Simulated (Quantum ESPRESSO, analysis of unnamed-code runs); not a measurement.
## LiCl (Fm-3m):H_i (+1), modes by finite differences (Quantum ESPRESSO)

Aim: the highest vibrational modes at H_i in LiCl (Fm-3m), charge +1, from forces under small displacements. Model: a cell of 54 host atoms with 1 H put in.

Program: Quantum ESPRESSO 7.5. Level of theory: Quantum ESPRESSO plane-wave DFT, PBE, GBRV 1.5 PBE potentials; relaxation and finite-displacement force constants of a defect supercell. Results are calculated unless marked as measured.

### Step 1. The structure

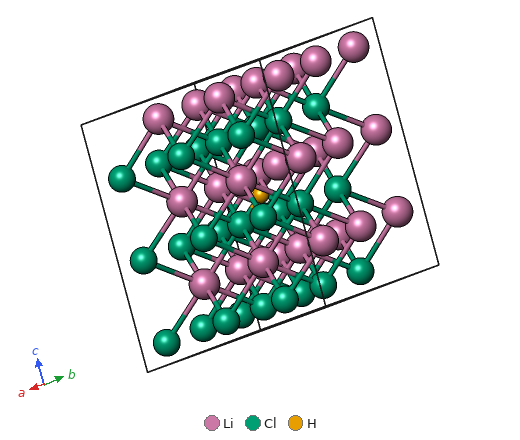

Start, viewed slightly off an axis; lithium pink, chlorine teal, hydrogen orange.

The cell holds 55 atoms: 27 Li, 27 Cl and 1 H. Cell: a = 10.921 Å, b = 10.921 Å, c = 10.921 Å, α = 60.0°, β = 60.0°, γ = 60.0°. It derives from LiCl. Nearest the centre at fractional (0.417, 0.583, 0.583): H55 at 0.03 Å, Li35 at 1.29 Å, Cl28 at 1.29 Å, Cl34 at 2.85 Å, Cl16 at 2.86 Å, Li47 at 2.87 Å, Li51 at 2.88 Å, Li29 at 2.88 Å. The cell carries charge +1.

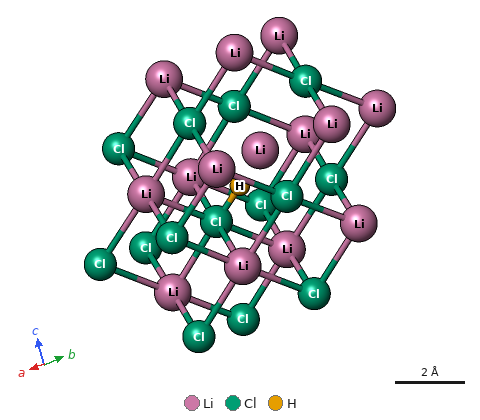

The atoms within 5 Å of the centre.

The host's cell was relaxed beforehand at this level; the supercell's shortest repeat is 10.9 Å, and it is sampled at the zone centre.

### Step 2. Relaxation

Harmonic modes want a structure without forces; the start is slightly displaced and has no symmetry.

File pw.in:

```
&CONTROL
  calculation = 'relax'
  prefix = 'pwscf'
  outdir = './tmp'
  pseudo_dir = './pseudo'
  tprnfor = .true.
  disk_io = 'low'
  nstep = 90
  forc_conv_thr = 0.00047
  etot_conv_thr = 0.0001
/
&SYSTEM
  ibrav = 0
  nat = 55
  ntyp = 3
  ecutwfc = 45
  ecutrho = 360
  nbnd = 143
  occupations = 'smearing'
  smearing = 'fd'
  degauss = 0.00073499
  tot_charge = 1
  nosym = .true.
/
&ELECTRONS
  conv_thr = 6d-08
  electron_maxstep = 100
  mixing_beta = 0.5
/
&IONS
  ion_dynamics = 'bfgs'
/
ATOMIC_SPECIES
Li     6.9400 li_pbe_v1.4.uspp.F.UPF
Cl    35.4500 cl_pbe_v1.4.uspp.F.UPF
H      1.0080 h_pbe_v1.4.uspp.F.UPF
CELL_PARAMETERS angstrom
   0.0000000000    7.7220489929    7.7220489929
   7.7220489929    0.0000000000    7.7220489929
   7.7220489929    7.7220489929    0.0000000000
ATOMIC_POSITIONS crystal
Li     0.0000227053   -0.0005552152    0.0005576048
Cl     0.1661269212    0.1652801490    0.1663232189
Li     0.0007652099   -0.0017213160    0.3351714776
Cl     0.1680916809    0.1659349017    0.4995264989
Li    -0.0010345060    0.0009776846    0.6658937481
Cl     0.1642413387    0.1682030808    0.8331475385
Li    -0.0011946797    0.3309504619   -0.0013102340
Cl     0.1659274610    0.5012661339    0.1649438707
Li    -0.0027781892    0.3312227429    0.3357484111
Cl     0.1672528138    0.4996339544    0.4993196403
Li     0.0000717395    0.3313608307    0.6656668964
Cl     0.1676983241    0.4973997149    0.8343624605
Li     0.0003237267    0.6652093022    0.0013941914
Cl     0.1669443920    0.8331795034    0.1666035167
Li     0.0025835301    0.6667226369    0.3308977048
Cl     0.1691199159    0.8311119281    0.4992160928
Li     0.0033062598    0.6648410885    0.6672461953
Cl     0.1684639501    0.8326562635    0.8316807969
Li     0.3341153554   -0.0009112313    0.0005445240
Cl     0.5000928634    0.1652613363    0.1693681185
Li     0.3328096597    0.0007708912    0.3329570368
Cl     0.5003998585    0.1658856995    0.4984748541
Li     0.3322872350   -0.0015248407    0.6699373468
Cl     0.4994649665    0.1633314454    0.8351249700
Li     0.3349095645    0.3341988407   -0.0017652100
Cl     0.4986546383    0.5006294069    0.1673764197
Li     0.3346403373    0.3311948953    0.3349857694
Cl     0.5005201006    0.4992453040    0.5001648000
Li     0.3324317225    0.3342125638    0.6654042136
Cl     0.5021977303    0.4990708873    0.8334007941
Li     0.3336758478    0.6656639592    0.0009558088
Cl     0.4995394905    0.8349270570    0.1671166876
Li     0.3332841584    0.6634365226    0.3340559307
Cl     0.5008070311    0.8307782022    0.4986015258
Li     0.3345463993    0.6638379870    0.6698140171
Cl     0.5012843361    0.8330066704    0.8324479923
Li     0.6673202549    0.0007109388   -0.0010536057
Cl     0.8317475190    0.1680986721    0.1662445764
Li     0.6658605992    0.0013108023    0.3320910754
Cl     0.8352979373    0.1650764696    0.4999236255
Li     0.6658906958    0.0005455725    0.6662945711
Cl     0.8345271667    0.1661776459    0.8299417527
Li     0.6678604034    0.3287478224    0.0004507916
Cl     0.8325337614    0.5023127540    0.1658238694
Li     0.6662600673    0.3361663912    0.3307546468
Cl     0.8316031303    0.5011981235    0.5016023777
Li     0.6669418217    0.3351921717    0.6644972884
Cl     0.8330404109    0.4987519524    0.8335268190
Li     0.6672546750    0.6685205024   -0.0030699762
Cl     0.8344340779    0.8322584717    0.1674422148
Li     0.6664796896    0.6657654007    0.3328857276
Cl     0.8326698297    0.8334142421    0.4999345517
Li     0.6688284501    0.6677178729    0.6629375934
Cl     0.8332891084    0.8340328111    0.8313299920
H      0.4136854549    0.5859094936    0.5834901180
K_POINTS gamma
```

Launch:

```sh
$ OMP_NUM_THREADS=1 mpirun -n 4 pw.x -in pw.in > pw.out
```

Output:

```text
[shortened: banners, details of potentials and solvers, and blank lines are left out]
     gamma-point specific algorithms are used
     bravais-lattice index     =            0
     lattice parameter (alat)  =      20.6370  a.u.
     unit-cell volume          =    6214.7585 (a.u.)^3
     number of atoms/cell      =           55
     number of atomic types    =            3
     number of electrons       =       270.00
     number of Kohn-Sham states=          143
     kinetic-energy cutoff     =      45.0000  Ry
     charge density cutoff     =     360.0000  Ry
     scf convergence threshold =      6.0E-08
     mixing beta               =       0.5000
     number of iterations used =            8  plain     mixing
     energy convergence thresh.=      1.0E-04
     force convergence thresh. =      4.7E-04
     Exchange-correlation=  SLA  PW   PBX  PBC
                           (   1   4   3   4   0   0   0)
     nstep                     =           90
     crystal axes: (cart. coord. in units of alat)
               a(1) = (   0.000000   0.707107   0.707107 )
               a(2) = (   0.707107   0.000000   0.707107 )
               a(3) = (   0.707107   0.707107   0.000000 )
     PseudoPot. # 1 for Li read from file:
     li_pbe_v1.4.uspp.F.UPF
     Pseudo is Ultrasoft, Zval =  3.0
     PseudoPot. # 2 for Cl read from file:
     cl_pbe_v1.4.uspp.F.UPF
     Pseudo is Ultrasoft + core correction, Zval =  7.0
[...]
PseudoPot. # 3 for H  read from file:
     h_pbe_v1.4.uspp.F.UPF
     Pseudo is Ultrasoft, Zval =  1.0
     atomic species   valence    mass     pseudopotential
     Li                3.00     6.94000     Li( 1.00)
     Cl                7.00    35.45000     Cl( 1.00)
     H                 1.00     1.00800     H ( 1.00)
     No symmetry found
     site n.     atom                  positions (alat units)
         1        Li     tau(   1) = (   0.0000017   0.0004103  -0.0003765  )
         2        Cl     tau(   2) = (   0.2344790   0.2350777   0.2343402  )
         3        Li     tau(   3) = (   0.2357849   0.2375431  -0.0006761  )
         4        Cl     tau(   4) = (   0.4705523   0.4720773   0.2361925  )
[...]
number of k points=     1  Fermi-Dirac smearing, width (Ry)=  0.0007
                       cart. coord. in units 2pi/alat
        k(    1) = (   0.0000000   0.0000000   0.0000000), wk =   2.0000000
     Dense  grid:   358371 G-vectors     FFT dimensions: ( 125, 125, 125)
     Smooth grid:   126654 G-vectors     FFT dimensions: (  90,  90,  90)
     starting charge     258.8297, renormalised to     270.0000
     Self-consistent Calculation
     iteration #  1     ecut=    45.00 Ry     beta= 0.50
     total energy              =   -1297.87751125 Ry
     estimated scf accuracy    <       0.64693019 Ry
     iteration #  2     ecut=    45.00 Ry     beta= 0.50
     total energy              =   -1297.91753958 Ry
     estimated scf accuracy    <       0.10610769 Ry
     iteration #  3     ecut=    45.00 Ry     beta= 0.50
     total energy              =   -1297.92699619 Ry
     estimated scf accuracy    <       0.01281704 Ry
[...]
estimated scf accuracy    <       0.00000561 Ry
     iteration #  8     ecut=    45.00 Ry     beta= 0.50
     total energy              =   -1297.93268712 Ry
     estimated scf accuracy    <       0.00000068 Ry
     iteration #  9     ecut=    45.00 Ry     beta= 0.50
     total energy              =   -1297.93268736 Ry
     estimated scf accuracy    <       0.00000007 Ry
     iteration # 10     ecut=    45.00 Ry     beta= 0.50
     End of self-consistent calculation
          k = 0.0000 0.0000 0.0000 ( 15708 PWs)   bands (ev):
   -43.5725 -42.5865 -42.3759 -42.3684 -42.3086 -42.2854 -41.7943 -41.7783
   -41.7646 -41.7266 -41.7205 -41.7180 -41.7172 -41.7168 -41.7161 -41.7148
   -41.7130 -41.7092 -41.7074 -41.7000 -41.6882 -41.6811 -41.6747 -41.6584
   -41.6538 -41.6379 -41.6118 -15.9655 -11.6480 -11.4153 -11.4145 -11.3711
[...]
the Fermi energy is     2.3121 ev
!    total energy              =   -1297.93268742 Ry
     estimated scf accuracy    <       0.00000001 Ry
     smearing contrib. (-TS)   =       0.00000000 Ry
     internal energy E=F+TS    =   -1297.93268742 Ry
     The total energy is F=E-TS. E is the sum of the following terms:
     one-electron contribution =    -292.40263844 Ry
     hartree contribution      =     209.28566638 Ry
     xc contribution           =    -349.43298391 Ry
     ewald contribution        =    -865.38273145 Ry
     convergence has been achieved in  10 iterations
     Forces acting on atoms (cartesian axes, Ry/au):
     atom    1 type  1   force =     0.00049106    0.00016435   -0.00026542
     atom    2 type  2   force =     0.00220915    0.00033256    0.00071348
     atom    3 type  1   force =    -0.00411662   -0.00544931    0.00003982
     atom    4 type  2   force =    -0.00032528   -0.00102925   -0.00074942
[...]
Total force =     0.275301     Total SCF correction =     0.000371
     BFGS Geometry Optimization
     Energy error            =      7.6E-02 Ry
     Gradient error          =      1.9E-01 Ry/Bohr
     number of scf cycles    =   1
     number of bfgs steps    =   0
     energy             new  =   -1297.9326874180 Ry
     new trust radius        =       0.1930187811 bohr
     new conv_thr            =       0.0000000600 Ry
ATOMIC_POSITIONS (crystal)
Li               0.0000024167       -0.0005531151        0.0005891560
Cl               0.1660870683        0.1653688951        0.1663858617
Li               0.0007209108       -0.0016742882        0.3348423458
Cl               0.1680418817        0.1659333448        0.4995057653
[...]
Self-consistent Calculation
[...]
k = 0.0000 0.0000 0.0000 ( 15708 PWs)   bands (ev):
[...]
the Fermi energy is     2.4578 ev
!    total energy              =   -1298.11939889 Ry
[...]
convergence has been achieved in   6 iterations
     Forces acting on atoms (cartesian axes, Ry/au):
[...]
Total force =     0.002183     Total SCF correction =     0.000023
[...]
number of scf cycles    =  60
     number of bfgs steps    =  59
     energy             old  =   -1298.1193787534 Ry
     energy             new  =   -1298.1193988873 Ry
     CASE: energy            _new < energy            _old
     new trust radius        =       0.0139521598 bohr
[...]
ATOMIC_POSITIONS (crystal)
[...]
Self-consistent Calculation
     iteration #  1     ecut=    45.00 Ry     beta= 0.50
     total energy              =   -1298.11941671 Ry
     estimated scf accuracy    <       0.00001049 Ry
     iteration #  2     ecut=    45.00 Ry     beta= 0.50
     total energy              =   -1298.11941840 Ry
     estimated scf accuracy    <       0.00000110 Ry
     iteration #  3     ecut=    45.00 Ry     beta= 0.50
     total energy              =   -1298.11941864 Ry
     estimated scf accuracy    <       0.00000020 Ry
     iteration #  4     ecut=    45.00 Ry     beta= 0.50
     total energy              =   -1298.11941870 Ry
     estimated scf accuracy    <       0.00000003 Ry
     iteration #  5     ecut=    45.00 Ry     beta= 0.50
     total energy              =   -1298.11941871 Ry
     estimated scf accuracy    <          2.2E-09 Ry
     iteration #  6     ecut=    45.00 Ry     beta= 0.50
     End of self-consistent calculation
          k = 0.0000 0.0000 0.0000 ( 15708 PWs)   bands (ev):
   -41.9881 -41.9785 -41.9576 -41.9471 -41.9324 -41.9311 -41.8829 -41.8615
   -41.8584 -41.8577 -41.8569 -41.8346 -41.8342 -41.8338 -41.8330 -41.8235
   -41.8179 -41.8052 -41.8051 -41.8030 -41.8023 -41.8022 -41.8016 -41.8013
   -41.8005 -41.7602 -41.7592 -12.8547 -11.9118 -11.6674 -11.3779 -11.3483
[...]
the Fermi energy is     2.4573 ev
!    total energy              =   -1298.11941871 Ry
     estimated scf accuracy    <          2.3E-10 Ry
     smearing contrib. (-TS)   =       0.00000000 Ry
     internal energy E=F+TS    =   -1298.11941871 Ry
     The total energy is F=E-TS. E is the sum of the following terms:
     one-electron contribution =    -294.66139641 Ry
     hartree contribution      =     210.63859061 Ry
     xc contribution           =    -349.51054928 Ry
     ewald contribution        =    -864.58606364 Ry
     convergence has been achieved in   6 iterations
     Forces acting on atoms (cartesian axes, Ry/au):
     atom    1 type  1   force =    -0.00026810    0.00012993    0.00002544
     atom    2 type  2   force =     0.00009955   -0.00003378    0.00021068
     atom    3 type  1   force =    -0.00002430    0.00021104   -0.00009236
     atom    4 type  2   force =     0.00016836   -0.00003152    0.00017629
[...]
Total force =     0.001905     Total SCF correction =     0.000027
     Energy error            =      2.0E-05 Ry
     Gradient error          =      4.2E-04 Ry/Bohr
     bfgs converged in  61 scf cycles and  60 bfgs steps
     (criteria: energy <  1.0E-04 Ry, force <  4.7E-04 Ry/Bohr)
     End of BFGS Geometry Optimization
     Final energy             =   -1298.1194187128 Ry
Begin final coordinates
ATOMIC_POSITIONS (crystal)
Li               0.0004923229       -0.0008870155        0.0013759057
Cl               0.1665530428        0.1586455284        0.1730253586
Li              -0.0104829231        0.0104479949        0.3205396482
Cl               0.1666535282        0.1586491449        0.5038044669
[...]
End final coordinates
   JOB DONE.
```

Wall time 25 min (4 MPI ranks of Arm Neoverse V2, shared host); peak memory 2 GiB; 1.7 h of CPU time.

The steps of the relaxation (22 of 61):

```csv
step,energy less that of the first step (eV)
0,0.0000
3,-1.7275
6,-1.9788
9,-2.0632
11,-2.0890
14,-2.1171
17,-2.1488
20,-2.2166
23,-2.2962
26,-2.3688
29,-2.4337
31,-2.4809
34,-2.5125
37,-2.5259
40,-2.5308
43,-2.5340
46,-2.5357
49,-2.5374
51,-2.5379
54,-2.5392
57,-2.5399
60,-2.5406
```

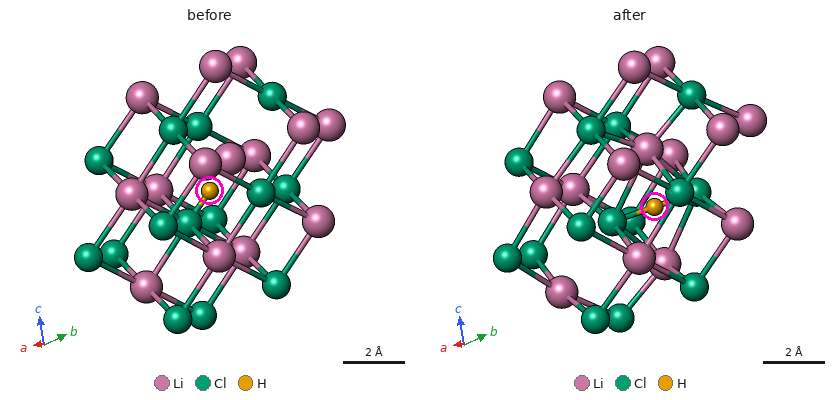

Before and after: the atoms that start within 5 Å of the centre. H55, which moves most, is ringed if it is among them.

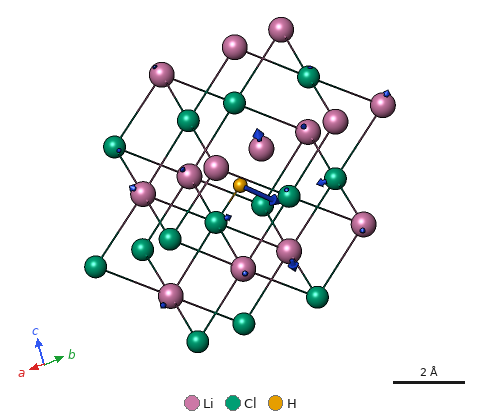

Displacements in the relaxation near the centre, scaled; the longest in the cell stands for 1.21 Å.

The atoms that moved most (Å):

| atom | dx | dy | dz | length |
| --- | --- | --- | --- | --- |
| H55 | -0.055 | -1.214 | -0.002 | 1.215 |
| Li35 | 0.302 | 0.283 | 0.010 | 0.414 |
| Li33 | -0.277 | -0.288 | 0.022 | 0.400 |
| Cl16 | -0.195 | 0.224 | -0.006 | 0.297 |
| Cl28 | 0.156 | -0.145 | -0.005 | 0.213 |
| Li47 | 0.025 | 0.209 | -0.017 | 0.211 |
| Li5 | 0.196 | 0.051 | -0.001 | 0.203 |
| Li3 | -0.019 | -0.200 | 0.007 | 0.201 |

From the first step to the last the energy fell by 2.541 eV, and the largest move was 1.21 Å (H55).

### Step 3. Displaced atoms

Forces at +u and −u give one row of force constants by a central difference; the threshold is tighter, since small differences of forces are read.

5 atoms, the light atom and those nearest to it (Cl16, Cl28, Li33, Li35 and H55) are moved by ±0.015 Å along x, y and z, one at a time: 30 runs. The first:

File pw.in:

```
&CONTROL
  calculation = 'scf'
  prefix = 'pwscf'
  outdir = './tmp'
  pseudo_dir = './pseudo'
  tprnfor = .true.
  disk_io = 'low'
/
&SYSTEM
  ibrav = 0
  nat = 55
  ntyp = 3
  ecutwfc = 45
  ecutrho = 360
  nbnd = 143
  occupations = 'smearing'
  smearing = 'fd'
  degauss = 0.00073499
  tot_charge = 1
  nosym = .true.
/
&ELECTRONS
  conv_thr = 1d-09
  electron_maxstep = 100
  mixing_beta = 0.5
  startingpot = 'file'
  startingwfc = 'file'
/
ATOMIC_SPECIES
Li     6.9400 li_pbe_v1.4.uspp.F.UPF
Cl    35.4500 cl_pbe_v1.4.uspp.F.UPF
H      1.0080 h_pbe_v1.4.uspp.F.UPF
CELL_PARAMETERS angstrom
   0.0000000000    7.7220489929    7.7220489929
   7.7220489929    0.0000000000    7.7220489929
   7.7220489929    7.7220489929    0.0000000000
ATOMIC_POSITIONS crystal
Li     0.0004923229   -0.0008870155    0.0013759057
Cl     0.1665530428    0.1586455284    0.1730253586
[... 9 atom lines left out ...]
Cl     0.1685375211    0.4971478732    0.8384704268
[... 3 atom lines left out ...]
Cl     0.1949332690    0.8045334160    0.5024399026
[... 11 atom lines left out ...]
Cl     0.4807102289    0.5184468011    0.5011669135
[... 5 atom lines left out ...]
Cl     0.5024105919    0.8309251007    0.5044369106
Li     0.3340037400    0.6657262681    0.7069914540
[... 19 atom lines left out ...]
H      0.3385369908    0.6608145332    0.5014767409
K_POINTS gamma
```

Output:

```text
[shortened: banners, details of potentials and solvers, and blank lines are left out]
[banner, memory and clock lines left out]
     gamma-point specific algorithms are used
     bravais-lattice index     =            0
     lattice parameter (alat)  =      20.6370  a.u.
     unit-cell volume          =    6214.7585 (a.u.)^3
     number of atoms/cell      =           55
     number of atomic types    =            3
     number of electrons       =       270.00
     number of Kohn-Sham states=          143
     kinetic-energy cutoff     =      45.0000  Ry
     charge density cutoff     =     360.0000  Ry
     scf convergence threshold =      1.0E-09
     mixing beta               =       0.5000
     number of iterations used =            8  plain     mixing
     Exchange-correlation=  SLA  PW   PBX  PBC
                           (   1   4   3   4   0   0   0)
     crystal axes: (cart. coord. in units of alat)
               a(1) = (   0.000000   0.707107   0.707107 )
[...]
The initial density is read from file :
     ./tmp/pwscf.save/charge-density
     Self-consistent Calculation
     iteration #  1     ecut=    45.00 Ry     beta= 0.50
     total energy              =   -1298.11556038 Ry
     estimated scf accuracy    <       0.01531231 Ry
     iteration #  2     ecut=    45.00 Ry     beta= 0.50
[...]
total energy              =   -1298.11938002 Ry
     estimated scf accuracy    <       0.00000003 Ry
     iteration # 10     ecut=    45.00 Ry     beta= 0.50
[...]
k = 0.0000 0.0000 0.0000 ( 15708 PWs)   bands (ev):
   -41.9950 -41.9757 -41.9606 -41.9500 -41.9290 -41.9254 -41.8828 -41.8645
[...]
the Fermi energy is     2.4563 ev
!    total energy              =   -1298.11938003 Ry
     estimated scf accuracy    <          4.0E-10 Ry
[...]
convergence has been achieved in  10 iterations
     Forces acting on atoms (cartesian axes, Ry/au):
     atom    1 type  1   force =    -0.00030591    0.00012115    0.00002562
[...]
Total force =     0.004771     Total SCF correction =     0.000066
```

The job ended after 31 s (4 MPI ranks; peak memory 1.8 GiB; 2 min of CPU time).

Force on H55 when it is itself moved (eV/Å):

```
move       Fx       Fy       Fz
  −x   0.0573  -0.0107  -0.0003
  +x  -0.0449  -0.0058  -0.0003
  −y   0.0037   0.0428  -0.0003
  +y   0.0086  -0.0593  -0.0003
  −z   0.0061  -0.0082   0.0288
  +z   0.0061  -0.0082  -0.0294
```

The 30 runs took 14 min together.

### Step 4. The modes

The force constants among the moved atoms are symmetrised, corrected on the diagonal by the sum over all atoms, weighted by the masses and diagonalised.

Frequencies (cm⁻¹): 69, 108, 113, 118, 121, 162, 163, 290, 294, 309, 333, 343, 731, 944, 1001.

The highest, neighbours within 1.3 cm⁻¹ together:

```
mode (cm⁻¹)  modes   mostly on  share
       1001      1         H55   0.96
        944      1         H55   0.98
        731      1         H55   0.98
        343      1  2 Cl atoms   0.92
        333      1  2 Li atoms   0.92
        309      1  2 Li atoms   1.00
        294      1  2 Li atoms   0.97
        290      1  2 Li atoms   0.98
```

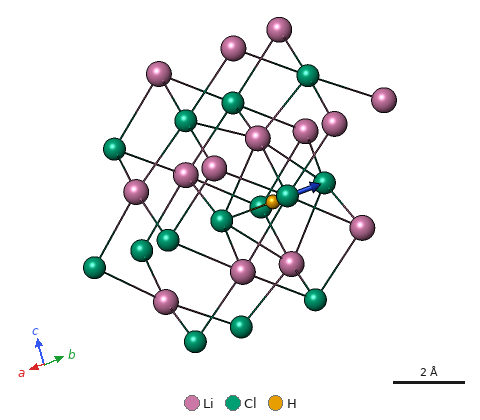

Displacements in the mode at 1001 cm⁻¹; arrows are exaggerated.

With one mass changed (modes that lie mostly on that atom and can be followed):

```csv
atom,new mass (u),mode (cm⁻¹),with the new mass (cm⁻¹),old over new
H55,2.014,1001,723,1.385
H55,2.014,944,675,1.398
H55,2.014,730,522,1.400
```

### Step 5. Summary of results

| Property | Result |
| --- | --- |
| atoms displaced | 5 |
| highest modes | 1001, 944, 731, 343 cm⁻¹ |
| highest mode lies on | H55, share 0.96 |

In words: The highest mode lies at 1001 cm⁻¹, with a share of 0.96 on H55. In the relaxed cell the nearest neighbours of H55 are Cl28 at 1.55 Å, Cl16 at 1.56 Å and Li33 at 2.24 Å. A mass of 2.01 u on H55 moves the 1001 cm⁻¹ mode to 723 cm⁻¹, a ratio of 1.385 against 1.414 for the atom alone on a fixed wall. The host's spectrum isn't part of this session; modes inside it are discrete here only because the other atoms are held. The runs told in this session's steps took 39 min of wall time together, on 4 MPI ranks. Limits: harmonic modes at zero temperature, one cell at the zone centre, and PBE's own bond lengths, which move frequencies by a few per cent; hydrogen in a bridge or a short hydrogen bond is strongly anharmonic, and modes on the outer displaced atoms depend on the cut.

[Logs are printed without paths, hosts, clocks, repeated set-up lines and the standing remarks that a program may print on its own settings, such as how far it seeks lower states.]

[Hosts, paths, dates, database ids (printed as entryN), source tags and the programs' standing remarks are cut or masked in the printed files.]
